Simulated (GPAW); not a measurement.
Two runs on WO3 (Pm-3m).

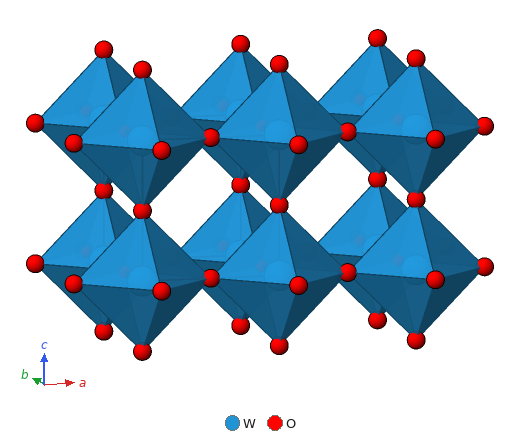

The structure (tungsten blue, oxygen red). 2×1×1 cells are drawn. Some periodic images of atoms are drawn too.

It takes space group Pm-3m (No. 221, cubic). Conventional cell: a = 3.806 Å, b = 3.806 Å, c = 3.806 Å, α = 90.00°, β = 90.00°, γ = 90.00°. Nearest to W lie 6 O at 1.90 Å. Nearest to O lie 2 W at 1.90 Å. Farther neighbours and most contacts between anions are not listed.

```cif
data_structure
_symmetry_space_group_name_H-M 'P 1'
_symmetry_Int_Tables_number 1
_cell_length_a 3.8062
_cell_length_b 3.8062
_cell_length_c 3.8062
_cell_angle_alpha 90.000
_cell_angle_beta 90.000
_cell_angle_gamma 90.000
_cell_volume 55.14
loop_
_atom_site_label
_atom_site_type_symbol
_atom_site_fract_x
_atom_site_fract_y
_atom_site_fract_z
_atom_site_occupancy
W1 W 0.00000 0.00000 0.00000 1
O2 O 0.00000 0.00000 0.50000 1
O3 O 0.00000 0.50000 0.00000 1
O4 O 0.50000 0.00000 0.00000 1
```

The cell and positions are those that the Materials Project relaxed with its own functionals (PBE, PBE+U or r2SCAN), kept fixed. Spin-orbit coupling is left out unless a run names it.

The first (GPAW, G0W0 on LDA, PAW, 4×4×4 mesh, 125 bands, screening to 100 eV, Godby-Needs plasmon pole) moved the gap on the mesh from 0.49 eV to 1.45 eV.

**Question.** What gap does the second give (GPAW, G0W0 with rALDA vertex on LDA, PAW, 4×4×4 mesh, 58 bands, screening to 60 eV, Godby-Needs plasmon pole)?

1.54 eV, that is +0.09 eV from the first. 

These stock PAW sets were not made for GW; the filled d or f shell of W lies in the frozen core, which bears on start and correction.

In the G0W0 with rALDA vertex run levels were corrected at 2 k points alone, so a gap called «on the mesh» is the least over those, and an edge elsewhere would be missed.

Wall times in the study that this comes from, which may hold more runs than are used here (GPAW, LDA, WO3, 4 atoms, k-mesh 4×4×4, cutoff 600 eV), all on 4 MPI ranks of Arm Neoverse V1, shared host:

| run | bands | screening cutoff | frequencies | wall time |
| --- | --- | --- | --- | --- |
| states at fixed density | 135 | – | – | 24 s |
| GW | 125 | 100 eV | plasmon pole | 2.6 min |
| GW | 58 | 60 eV | plasmon pole | 40 s |

Each time is that of one step. Some steps read the files of earlier runs, which need not all be listed here.

[Paths, hosts, dates, memory and timing lines, banners, echoed tables and standing remarks are left out of the program output.]

[Logs are printed without paths, hosts, clocks, repeated set-up lines and the standing remarks that a program may print on its own settings, such as how far it seeks lower states.]

[Runs of the session that timed out or met a known fault of the program may be left out.]

[Hosts, paths, dates, database ids (printed as entryN), source tags and the programs' standing remarks are cut or masked in the printed files.]
